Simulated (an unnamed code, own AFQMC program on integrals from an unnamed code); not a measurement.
# The vanadium atom (quartet): quantum Monte Carlo beside coupled cluster, def2-TZVPP, part 2 of 2

unnamed code, Gaussian basis, and an in-house AFQMC program on its integrals; all values are calculated; def2-TZVPP, frozen cores. The steps go on from the part before.

## 8. wB97M-V (unrestricted)

File in.yaml:

```yaml
crystal:
  periodic: [false, false, false]
  atoms:
    - {symbol: V, position_ang: [0.000000, 0.000000, 0.000000]}
basis:
  gaussian: {orbitals: def2-TZVPP}
magnetization: {spin_polarized: true, initial_magnetization: 3}
hamiltonian: {xc: {name: wB97M-V}}
output: {orbitals: {seedname: orbitals}}
```

Run with:

```
$ dft run in.yaml --threads 1 --pin off --events-out ev --progress --plain --max-ram 8192MiB --backend cpu
```

What it wrote (excerpt; [...] marks lines left out):

```text
Functional definition: wB97M-V
  name "wB97M-V"
  cite "Mardirossian & Head-Gordon, J. Chem. Phys. 144, 214110 (2016) doi:10.1063/1.4952647"
  cite "Becke, J. Chem. Phys. 107, 8554 (1997) doi:10.1063/1.475007"
  cite "Vydrov & Van Voorhis, J. Chem. Phys. 133, 244103 (2010) doi:10.1063/1.3521275"
  # Of w^i u^j: cxij and so on, Table III.
[...]
  gx(w, u) = 1 - cx + cx01*u + cx10*w
  gss(w, u) = css00 + css04*u^4 + css10*w + css20*w^2 + css43*w^4*u^3
  gos(w, u) = cos00 + cos10*w + (cos20 + cos21*u)*w^2 + (cos60 + cos61*u)*w^6
[...]
      + integral(e_c_pw_mod_opposite_spin*gos(b97_w_opposite, b97_u_opposite)) + vv10(b, c)
485 factors; their error is unknown
67 factors; integrals over basis functions are off by at most 2.0e-4 eV
[...]
mean field -25683.00900316 eV, -943.8331722973 hartree, gradient 6.1e-6 eV, S^2 3.828834; 8 other end points of the search recorded, 0 dependent functions left out
reference -25683.00903187 eV, -943.8331733523 hartree; 13, 10 occupied and 51, 54 virtual orbitals, 485 factors
Total energy: -25683.00903187 eV, -943.8331733523 hartree
```

Wall time 28 s (1 thread, shared host); peak memory 1.6 GiB.

From the report: ⟨S²⟩ of the determinant 3.829 (pure quartet: 3.75).

## 9. B2PLYP (unrestricted)

Changes to in.yaml since step 8:

```diff
@@ -7,3 +7,3 @@
 magnetization: {spin_polarized: true, initial_magnetization: 3}
-hamiltonian: {xc: {name: wB97M-V}}
-output: {orbitals: {seedname: orbitals}}
+hamiltonian: {xc: {name: B2PLYP}}
+correlation: {electrons: outside_noble_gas}
```

Same command.

What it wrote (excerpt; [...] marks lines left out):

```text
Functional definition: B2PLYP
  name "B2PLYP"
  cite "Grimme, J. Chem. Phys. 124, 034108 (2006) doi:10.1063/1.2148954"
  cite "Becke, Phys. Rev. A 38, 3098 (1988) doi:10.1103/PhysRevA.38.3098"
  cite "Lee, Yang & Parr, Phys. Rev. B 37, 785 (1988) doi:10.1103/PhysRevB.37.785"
[...]
443 factors; integrals over basis functions are off by at most 1.0e-4 eV
[...]
mean field -25677.11147983 eV, -943.6164423126 hartree, gradient 5.6e-6 eV, S^2 3.755403; 8 other end points of the search recorded, 0 dependent functions left out
9 core orbitals not correlated: weight in the atoms' cores, before any rotation towards them, 1.000 or more for the frozen orbitals, at most 0.000 for the correlated occupied ones
reference -25677.11157025 eV, -943.6164456355 hartree; 4, 1 occupied and 51, 54 virtual orbitals, 443 factors
second order -2.06702760 eV of doubles, -0.00000000 eV of singles
Total energy: -25677.66966771 eV, -943.6369553385 hartree
```

Run time: 5.5 s. Hardware: 1 thread, shared host; peak memory 1.6 GiB.

From the report: ⟨S²⟩ of the determinant 3.755 (pure quartet: 3.75).

## 10. Phaseless AFQMC, CISD trial on UHF

It reads the integrals that the CCSD(T) run on this determinant wrote.

Run with:

```
$ afqmc ham --method phaseless --trial cisd --walkers 4000 --populations 20 --least-time 60 --time-step 0.005 --steps-per-block 50 --equilibration-blocks 40 --max-blocks 4000 --target-error 0.00014 --factor-cut 1e-05 --start spin_pure --seed 7152 --release-times 0.24,0.5,1,1.5 --release-step 0.02 --release-every 3 --taylor-order 6
```

What it wrote:

```text
orbitals 55  electrons 4 1  factors 415 of 443
reference energy -942.87456178 Eh
CCSD correlation -0.07255018 Eh in 12 cycles, weight of the determinant in the CISD state 0.9148
energy of the start -942.947049 Eh
 block  time / (1/Eh)  mean weight  energy / Eh
     1     0.250  0.9999  -942.947143
     2     0.500  0.9999  -942.947500
     3     0.750  0.9999  -942.947863
     4     1.000  0.9999  -942.948116
     5     1.250  0.9999  -942.948328
     6     1.500  0.9998  -942.948592
     7     1.750  0.9999  -942.948790
     8     2.000  1.0001  -942.948971
     9     2.250  0.9998  -942.949000
    10     2.500  1.0000  -942.949029
    11     2.750  0.9999  -942.949104
    13     3.250  1.0000  -942.949357
    15     3.750  1.0001  -942.949577
    17     4.250  0.9999  -942.949674
    19     4.750  1.0000  -942.949691
    21     5.250  1.0000  -942.949634
    23     5.750  0.9999  -942.949807
    25     6.250  0.9998  -942.949662
    27     6.750  1.0000  -942.949807
    29     7.250  0.9997  -942.949809
    31     7.750  1.0001  -942.949911
    33     8.250  0.9999  -942.949892
    35     8.750  0.9996  -942.949891
    37     9.250  1.0002  -942.950060
    39     9.750  1.0000  -942.950147
    41    10.250  1.0001  -942.949978
    43    10.750  0.9998  -942.949944
    45    11.250  0.9999  -942.949816
    47    11.750  1.0002  -942.949737
    49    12.250  0.9998  -942.949556
    51    12.750  1.0000  -942.949625
    53    13.250  1.0000  -942.949795
    55    13.750  0.9999  -942.949566
    57    14.250  0.9997  -942.949661
    59    14.750  0.9999  -942.949688
    61    15.250  0.9996  -942.949777
    63    15.750  1.0003  -942.949769
    65    16.250  1.0002  -942.949697
    67    16.750  1.0001  -942.949798
    69    17.250  1.0002  -942.949633
    71    17.750  1.0002  -942.949772
    73    18.250  1.0001  -942.949464
    75    18.750  0.9994  -942.949461
    77    19.250  1.0001  -942.949984
    79    19.750  1.0001  -942.949562
    81    20.250  1.0005  -942.949612
    83    20.750  0.9995  -942.949333
    85    21.250  0.9997  -942.949426
    87    21.750  0.9998  -942.949748
    89    22.250  0.9994  -942.949722
error from the spread of 20 populations
released: time / (1/Eh)  energy / Eh  error  mean overlap
  0.24  -942.949801  0.000054  0.9984
  0.50  -942.949933  0.000052  0.9972
  1.00  -942.950012  0.000055  0.9964
  1.50  -942.950149  0.000059  0.9875
energy -942.949686 +/- 0.000061 Eh
```

Hardware: 1 × H100 (card shared with other runs) with 2 threads, shared host.

Energy -25658.9681 ± 0.0017 eV. Caveats: constraint bias not in the error.

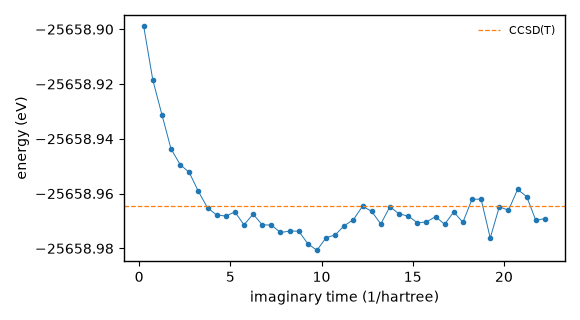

Block energies along the walk.

## 11. Phaseless AFQMC, single-determinant trial on UHF

It reads the integrals that the CCSD(T) run on this determinant wrote.

Run with:

```
$ afqmc ham --method phaseless --trial hf --walkers 4000 --populations 20 --least-time 40 --time-step 0.005 --steps-per-block 20 --equilibration-blocks 160 --max-blocks 4000 --target-error 0.0006999999999999999 --factor-cut 1e-05 --start spin_pure --seed 1743 --taylor-order 6
```

What it wrote:

```text
orbitals 55  electrons 4 1  factors 415 of 443
reference energy -942.87456178 Eh
CCSD correlation -0.07255018 Eh in 12 cycles, weight of the determinant in the CISD state 0.9148
energy of the start -942.874634 Eh
 block  time / (1/Eh)  mean weight  energy / Eh
     1     0.100  1.0002  -942.888997
     2     0.200  1.0004  -942.898259
     3     0.300  1.0003  -942.904852
     4     0.400  1.0001  -942.909707
     5     0.500  1.0003  -942.914366
     6     0.600  1.0002  -942.917768
     7     0.700  1.0002  -942.919864
     8     0.800  1.0002  -942.922039
     9     0.900  1.0002  -942.924096
    10     1.000  1.0000  -942.925832
    13     1.300  0.9999  -942.930954
    19     1.900  1.0000  -942.934379
    25     2.500  0.9999  -942.937663
    31     3.100  0.9999  -942.940037
    37     3.700  1.0001  -942.943035
    43     4.300  0.9998  -942.945592
    49     4.900  1.0000  -942.944562
    55     5.500  1.0000  -942.944536
    61     6.100  0.9999  -942.947353
    67     6.700  1.0000  -942.948592
    73     7.300  1.0000  -942.948609
    79     7.900  1.0000  -942.950785
    85     8.500  1.0000  -942.949453
    91     9.100  1.0000  -942.949144
    97     9.700  0.9999  -942.950695
   103    10.300  0.9999  -942.949591
   109    10.900  0.9999  -942.946001
   115    11.500  1.0002  -942.946528
   121    12.100  0.9999  -942.946665
   127    12.700  0.9994  -942.947542
   133    13.300  1.0001  -942.948053
   139    13.900  0.9998  -942.946257
   145    14.500  0.9999  -942.946554
   151    15.100  0.9993  -942.945096
   157    15.700  0.9998  -942.944695
   163    16.300  1.0002  -942.949690
   169    16.900  0.9996  -942.946379
   175    17.500  0.9997  -942.945940
   181    18.100  0.9997  -942.945541
   187    18.700  1.0000  -942.945008
   193    19.300  0.9996  -942.944957
   199    19.900  0.9999  -942.947167
   205    20.500  1.0001  -942.947998
   211    21.100  1.0001  -942.944482
   217    21.700  1.0000  -942.945829
   223    22.300  1.0002  -942.944408
   229    22.900  1.0000  -942.946008
   235    23.500  1.0000  -942.948321
error from the spread of 20 populations
energy -942.946124 +/- 0.000681 Eh
```

Energy -25658.8712 ± 0.0185 eV. Caveats: constraint bias not in the error.

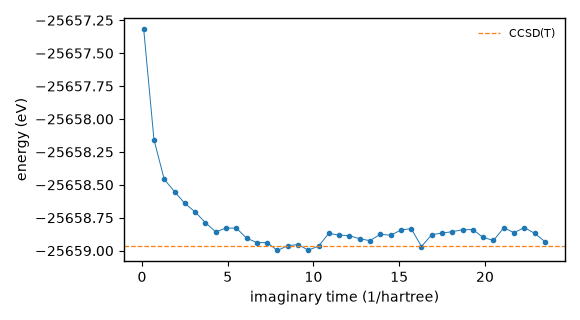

Block energies along the walk.

## 12. Free-projection AFQMC, CISD trial on UHF

It reads the integrals that the CCSD(T) run on this determinant wrote.

Run with:

```
$ afqmc ham --method free --trial cisd --walkers 4000 --time-step 0.03 --max-blocks 4000 --target-error 0.00028 --factor-cut 1e-05 --seed 9990 --times 0,0.3,0.6,1.2,1.8,2.4,3.6,4.8,6 --taylor-order 8
```

What it wrote:

```text
orbitals 55  electrons 4 1  factors 415 of 443
reference energy -942.87456178 Eh
CCSD correlation -0.07255018 Eh in 12 cycles, weight of the determinant in the CISD state 0.9148
repeat  energy at the last time / Eh  error
    10  -942.950219  0.000053
    20  -942.950239  0.000037
    30  -942.950256  0.000026
time / (1/Eh)  energy / Eh  error  mean overlap
  0.00  -942.947105  0.000003  1.0933
  0.30  -942.948587  0.000007  1.0929
  0.60  -942.949183  0.000008  1.0925
  1.20  -942.949694  0.000014  1.0918
  1.80  -942.949885  0.000011  1.0924
  2.40  -942.950039  0.000013  1.0899
  3.60  -942.950151  0.000016  1.0879
  4.80  -942.950242  0.000017  1.0834
  6.00  -942.950265  0.000027  1.0805
energy -942.950265 +/- 0.000027 Eh
```

Hardware: 1 × H100 (card shared with other runs) with 2 threads, shared host.

Energy -25658.9839 ± 0.0007 eV. Caveats: remainder of the start not in the error.

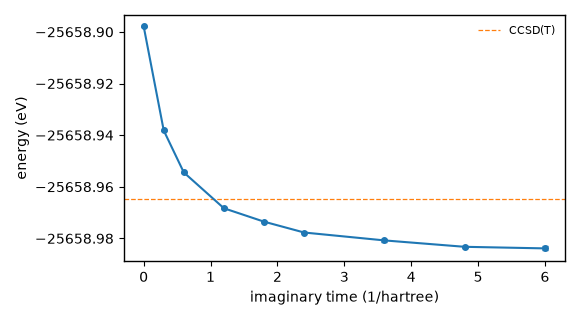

Energy against projection time, with error bars.

## 13. All levels side by side

On the UHF determinant, counted from CCSDT(Q) (a yardstick, not exact):

```csv
level,energy (eV),from CCSDT(Q) (kJ/mol),statistical error (kJ/mol)
HF,-25656.9239,+199.1,
MP2,-25658.4922,+47.8,
CCSD,-25658.8981,+8.6,
CCSD(T),-25658.9646,+2.2,
CCSDT(Q),-25658.9875,0.0,
"Phaseless AFQMC, CISD trial, step 0.005, 4000 walkers",-25658.9681,+1.9,0.2
"Phaseless AFQMC, single-determinant trial, step 0.005, 4000 walkers",-25658.8712,+11.2,1.8
"Free-projection AFQMC, CISD trial, step 0.03, 4000 walkers",-25658.9839,+0.4,0.1
```

The functionals' totals stand on their own zeros and serve differences with other points: PBE -25678.026 eV; r2SCAN -25683.601 eV; PBE0 -25678.863 eV; B3LYP -25685.200 eV; wB97M-V -25683.009 eV; B2PLYP -25677.670 eV.

## 14. What came out

What follows sums up all 2 parts.

| quantity | value |
| --- | --- |
| CCSD(T) on UHF from CCSDT(Q) | +2.2 kJ/mol |
| Phaseless AFQMC, CISD trial on UHF from CCSDT(Q) | +1.9 ± 0.2 kJ/mol |
| Phaseless AFQMC, single-determinant trial on UHF from CCSDT(Q) | +11.2 ± 1.8 kJ/mol |
| Free-projection AFQMC, CISD trial on UHF from CCSDT(Q) | +0.4 ± 0.1 kJ/mol |

In words: On UHF the phaseless walk with the CISD trial lies +1.9 kJ/mol from CCSDT(Q), 12 times its error bar. A single-determinant trial moves the result by +9.4 kJ/mol. Free projection has no constraint; at the last time it gives +0.4 ± 0.1 kJ/mol, and from a start that isn't spin pure other spins can mix in. Error bars are statistical and leave out the constraint, the time step and what remains of the start.

Hardware used for the runs behind this: 1 to 2 threads (processor not recorded), plus one NVIDIA H100 GPU for 3 of the runs. Some GPUs were shared, and the unnamed code was a development build.
